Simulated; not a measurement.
**GaBr₂F: one molecule under many settings**

How do the results and run time of GaBr₂F respond when the settings are drawn wide?

Program: an electronic-structure code, Gaussian basis. Level of theory: the settings change from run to run. These are calculated values, not measurements.

### Step 1. The relaxed structure

An earlier PBE0-D4 in a triple-zeta def2 set relaxation fixed the geometry.

4 atoms, charge 0, spin multiplicity 1.

Atoms are counted from 1 here; the program's logs count them from 0.

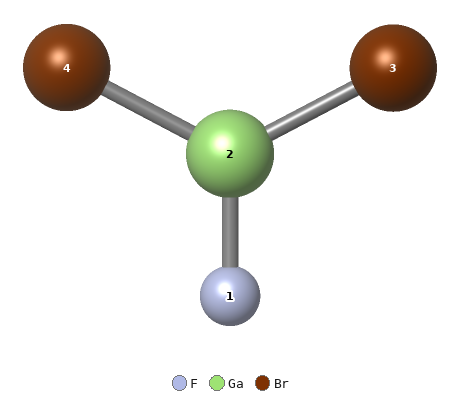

The structure; fluorine light blue, gallium green, bromine brown; atoms are numbered from 1 in the order of the file.

Coordinates:

```xyz
4
charge 0, multiplicity 1
F    -1.1778   -0.5024    1.2921
Ga   -0.0455   -0.0393    0.0595
Br    2.0912   -0.7038    0.2929
Br   -0.8123    1.1854   -1.6648
```

### Step 2. PBEsol/cc-pVTZ

Options: unrestricted orbitals.

File in.yaml:

```yaml
crystal:
  periodic: [false, false, false]
  atoms:
    - {symbol: F, position_ang: [-1.177784, -0.502438, 1.292063]}
    - {symbol: Ga, position_ang: [-0.045460, -0.039328, 0.059533]}
    - {symbol: Br, position_ang: [2.091194, -0.703797, 0.292893]}
    - {symbol: Br, position_ang: [-0.812349, 1.185362, -1.664789]}
basis:
  gaussian: {orbitals: cc-pVTZ}
magnetization: {spin_polarized: true, initial_magnetization: 0}
hamiltonian: {xc: {name: PBEsol}}
output: {forces: true}
```

Started as:

```sh
$ dft run in.yaml --threads 4 --pin off --events-out ev --progress --plain --max-ram 10444MiB
```

The log of the run:

```text
Functional definition: PBEsol
  name "PBEsol"
  cite "Perdew et al., Phys. Rev. Lett. 100, 136406 (2008) doi:10.1103/PhysRevLett.100.136406"
  cite "Perdew, Burke & Ernzerhof, Phys. Rev. Lett. 77, 3865 (1996) doi:10.1103/PhysRevLett.77.3865"
  parent pbesol
  exchange = pbesol_x
  correlation = pbesol_c
1257 factors; their error is unknown
mean field evaluation 1: about -195023.8572 eV, gradient 3.5e1 eV
mean field evaluation 2: about -194989.5838 eV, gradient 1.1e2 eV
mean field evaluation 4: about -195027.0293 eV, gradient 7.6e0 eV
mean field evaluation 8: about -195027.2080 eV, gradient 1.8e-1 eV
mean field evaluation 16: about -195027.1887 eV, gradient 6.7e-5 eV
mean field -195027.18865930 eV, -7167.1169890527 hartree, gradient 6.7e-5 eV, S^2 0.000000; 0 other end points of the search recorded, 0 dependent functions left out
the calculation of the forces begins
reference -195027.18869638 eV, -7167.1169904156 hartree; 55, 55 occupied and 104, 104 virtual orbitals, 1257 factors
Total energy: -195027.18869638 eV, -7167.1169904156 hartree
Atom 0 at    -1.177784    -0.502438     1.292063 Å, force    -0.135728    -0.055503     0.147724 eV/Å
Atom 1 at    -0.045460    -0.039328     0.059533 Å, force     0.127496     0.052146    -0.138781 eV/Å
Atom 2 at     2.091194    -0.703797     0.292893 Å, force     0.011659    -0.003224     0.000604 eV/Å
Atom 3 at    -0.812349     1.185362    -1.664789 Å, force    -0.003427     0.006580    -0.009547 eV/Å
Dipole moment:     0.141157     0.057732    -0.153648 e Å
```

It took 2.7 s on 4 threads of AMD EPYC 7R43, shared host.

Largest force 0.208 eV/Å, dipole 1.04 D, ⟨S²⟩ 0.000.

### Step 3. BLYP/def2-TZVP

Set apart from the defaults: charge +1, multiplicity 2, a grid of angular degree 47, D4 dispersion.

in.yaml: that of step 2 with these lines changed.

```diff
@@ -8,5 +8,5 @@
 basis:
-  gaussian: {orbitals: cc-pVTZ}
-magnetization: {spin_polarized: true, initial_magnetization: 0}
-hamiltonian: {xc: {name: PBEsol}}
-output: {forces: true}
+  gaussian: {orbitals: def2-TZVP, final_grid: {core_spheres: 20, valence_spheres: 16, degree: 47}}
+total_charge: 1
+magnetization: {spin_polarized: true, initial_magnetization: 1}
+hamiltonian: {xc: {name: BLYP}, dispersion: d4}
```

Launched as before.

The log of the run:

```text
Functional definition: BLYP
  name "BLYP"
  cite "Becke, Phys. Rev. A 38, 3098 (1988) doi:10.1103/PhysRevA.38.3098"
  cite "Lee, Yang & Parr, Phys. Rev. B 37, 785 (1988) doi:10.1103/PhysRevB.37.785"
  parameter beta = 0.0042
  parameter a = 0.04918
  parameter b = 0.132
  parameter c = 0.2533
  parameter d = 0.349
  exchange = b88_x(beta = beta)
  correlation = lyp_c(a = a, b = b, c = c, d = d)
1276 factors; their error is unknown
mean field evaluation 1: about -195175.1696 eV, gradient 6.2e1 eV
mean field evaluation 2: about -194918.5345 eV, gradient 1.8e2 eV
mean field evaluation 4: about -195182.3279 eV, gradient 2.9e1 eV
mean field evaluation 8: about -195185.0228 eV, gradient 8.1e0 eV
mean field evaluation 16: about -195185.7430 eV, gradient 4.7e-3 eV
mean field evaluation 32: about -195180.1670 eV, gradient 2.9e1 eV
mean field evaluation 64: about -195185.5222 eV, gradient 4.8e-1 eV
mean field evaluation 96: about -195185.6248 eV, gradient 2.1e-1 eV
mean field -195185.68684462 eV, -7172.9416899296 hartree, gradient 8.2e-6 eV, S^2 0.751725; 15 other end points of the search recorded, 0 dependent functions left out
reference -195185.68715484 eV, -7172.9417013298 hartree; 55, 54 occupied and 120, 121 virtual orbitals, 1276 factors
Total energy: -195185.94014450 eV, -7172.9509985283 hartree
```

Run time: 33 s. Hardware: 4 threads of AMD EPYC 7R43, shared host; peak memory 0.57 GiB.

⟨S²⟩ 0.752.

### Step 4. rPW86-PBE/ANO-RCC-VTZP

Options: atoms shaken by 0.03 Å, rVV10 dispersion, relativity set to none.

File in.yaml:

```yaml
crystal:
  periodic: [false, false, false]
  atoms:
    - {symbol: F, position_ang: [-1.198698, -0.514067, 1.331844]}
    - {symbol: Ga, position_ang: [-0.108254, 0.035051, 0.050097]}
    - {symbol: Br, position_ang: [2.099936, -0.669430, 0.289509]}
    - {symbol: Br, position_ang: [-0.830699, 1.166985, -1.696106]}
basis:
  gaussian: {orbitals: ANO-RCC-VTZP}
hamiltonian: {xc: {name: rPW86-PBE}, dispersion: rvv10, pseudopotentials: {relativity: none}}
```

Launched as before.

The log of the run:

```text
Functional definition: rPW86-PBE+rVV10
  name "rPW86-PBE+rVV10"
  cite "Murray, Lee & Langreth, J. Chem. Theory Comput. 5, 2754 (2009) doi:10.1021/ct900365q"
  cite "Perdew, Burke & Ernzerhof, Phys. Rev. Lett. 77, 3865 (1996) doi:10.1103/PhysRevLett.77.3865"
  cite "Vydrov & Van Voorhis, J. Chem. Phys. 133, 244103 (2010) doi:10.1063/1.3521275"
  cite "Sabatini, Gorni & de Gironcoli, Phys. Rev. B 87, 041108(R) (2013) doi:10.1103/PhysRevB.87.041108"
  parent "pbe"
  exchange = rpw86_x
  correlation = pbe_c + rvv10(6.3, 0.0093)
1485 factors; their error is unknown
mean field evaluation 1: about -193773.7253 eV, gradient 5.6e1 eV
mean field evaluation 2: about -193710.7607 eV, gradient 2.0e2 eV
mean field evaluation 4: about -193777.3279 eV, gradient 1.8e1 eV
mean field evaluation 8: about -193777.7411 eV, gradient 1.8e-1 eV
mean field evaluation 16: about -193777.6834 eV, gradient 1.0e-4 eV
mean field -193777.68343822 eV, -7121.1985191231 hartree, gradient 2.9e-5 eV, S^2 0.000000; 0 other end points of the search recorded, 0 dependent functions left out
reference -193777.68356805 eV, -7121.1985238944 hartree; 55, 55 occupied and 104, 104 virtual orbitals, 1485 factors
WARN: the results are in doubt because the basis set is contracted for relativity, which is off
Total energy: -193777.68356805 eV, -7121.1985238944 hartree
In doubt: the basis set is contracted for relativity, which is off
```

Run time: 6.5 s. Hardware: 4 threads of AMD EPYC 7R43, shared host.

### Step 5. SPW92/def2-TZVPP

File in.yaml:

```yaml
crystal:
  periodic: [false, false, false]
  atoms:
    - {symbol: F, position_ang: [-1.177784, -0.502438, 1.292063]}
    - {symbol: Ga, position_ang: [-0.045460, -0.039328, 0.059533]}
    - {symbol: Br, position_ang: [2.091194, -0.703797, 0.292893]}
    - {symbol: Br, position_ang: [-0.812349, 1.185362, -1.664789]}
basis:
  gaussian: {orbitals: def2-TZVPP}
hamiltonian: {xc: {name: SPW92}}
output: {forces: true}
```

Same command.

The log of the run:

```text
Functional definition: SPW92
  name "SPW92"
  cite "Dirac, Proc. Camb. Phil. Soc. 26, 376 (1930) doi:10.1017/S0305004100016108"
  cite "Slater, Phys. Rev. 81, 385 (1951) doi:10.1103/PhysRev.81.385"
  cite "Perdew & Wang, Phys. Rev. B 45, 13244 (1992) doi:10.1103/PhysRevB.45.13244"
  exchange = slater_x
  correlation = pw_c
1276 factors; their error is unknown
mean field evaluation 1: about -194896.4091 eV, gradient 5.6e1 eV
mean field evaluation 2: about -194857.2502 eV, gradient 1.7e2 eV
mean field evaluation 4: about -194899.8944 eV, gradient 1.2e1 eV
mean field evaluation 8: about -194900.0768 eV, gradient 1.1e-1 eV
mean field evaluation 16: about -194900.0157 eV, gradient 4.5e-4 eV
mean field -194900.01565065 eV, -7162.4434671859 hartree, gradient 3.9e-5 eV, S^2 0.000000; 0 other end points of the search recorded, 0 dependent functions left out
the calculation of the forces begins
reference -194900.01568280 eV, -7162.4434683672 hartree; 55, 55 occupied and 120, 120 virtual orbitals, 1276 factors
Total energy: -194900.01568280 eV, -7162.4434683672 hartree
Atom 0 at    -1.177784    -0.502438     1.292063 Å, force     0.136237     0.055729    -0.148308 eV/Å
Atom 1 at    -0.045460    -0.039328     0.059533 Å, force     0.051132     0.020914    -0.055659 eV/Å
Atom 2 at     2.091194    -0.703797     0.292893 Å, force    -0.286622     0.087217    -0.028113 eV/Å
Atom 3 at    -0.812349     1.185362    -1.664789 Å, force     0.099253    -0.163860     0.232079 eV/Å
Dipole moment:     0.154301     0.063110    -0.167959 e Å
```

It took 1.1 s on 4 threads of AMD EPYC 7R43, shared host.

Largest force 0.301 eV/Å, dipole 1.14 D.

### Step 6. revPBE/def2-mTZVP

Options: atoms shaken by 0.08 Å, density fitting with cc-pVTZ-jkfit.

File in.yaml:

```yaml
crystal:
  periodic: [false, false, false]
  atoms:
    - {symbol: F, position_ang: [-1.127834, -0.443261, 1.276257]}
    - {symbol: Ga, position_ang: [-0.049225, 0.019055, 0.191619]}
    - {symbol: Br, position_ang: [2.161367, -0.820972, 0.380799]}
    - {symbol: Br, position_ang: [-0.766019, 1.103787, -1.684395]}
basis:
  gaussian: {orbitals: def2-mTZVP, fitting: {mean_field: cc-pVTZ-jkfit}}
hamiltonian: {xc: {name: revPBE}}
output: {forces: true}
```

The command is unchanged.

The log of the run:

```text
Functional definition: revPBE
  name "revPBE"
  cite "Zhang & Yang, Phys. Rev. Lett. 80, 890 (1998) doi:10.1103/PhysRevLett.80.890"
  cite "Perdew, Burke & Ernzerhof, Phys. Rev. Lett. 77, 3865 (1996) doi:10.1103/PhysRevLett.77.3865"
  parameter kappa = 1.245
  parameter beta = 0.06672455060314922
  exchange = pbe_x(kappa = kappa, mu = beta*pi^2/3)
  correlation = pbe_c(beta = beta)
700 factors; integrals over basis functions are off by at most 2.1e-2 eV
mean field evaluation 1: about -195171.6862 eV, gradient 5.4e1 eV
mean field evaluation 2: about -195144.9491 eV, gradient 1.4e2 eV
mean field evaluation 4: about -195175.2247 eV, gradient 1.1e1 eV
mean field evaluation 8: about -195175.3932 eV, gradient 7.4e-2 eV
mean field evaluation 16: about -195175.3922 eV, gradient 3.0e-5 eV
mean field -195175.39221855 eV, -7172.5633693991 hartree, gradient 3.0e-5 eV, S^2 0.000000; 0 other end points of the search recorded, 0 dependent functions left out
the calculation of the forces begins
reference -195175.39226184 eV, -7172.5633709901 hartree; 55, 55 occupied and 72, 72 virtual orbitals, 700 factors
Total energy: -195175.39226184 eV, -7172.5633709901 hartree
Atom 0 at    -1.127834    -0.443261     1.276257 Å, force    -4.344182    -1.769689     4.519630 eV/Å
Atom 1 at    -0.049225     0.019055     0.191619 Å, force     5.043583     1.209049    -4.367535 eV/Å
Atom 2 at     2.161367    -0.820972     0.380799 Å, force    -0.693363     0.368021    -0.022483 eV/Å
Atom 3 at    -0.766019     1.103787    -1.684395 Å, force    -0.006037     0.192619    -0.129612 eV/Å
Dipole moment:    -0.020655     0.121768    -0.016224 e Å
```

Run time: 0.9 s. Hardware: 4 threads of AMD EPYC 7R43, shared host.

Largest force 6.780 eV/Å, dipole 0.60 D.

(Continued in part 2 of 2.)
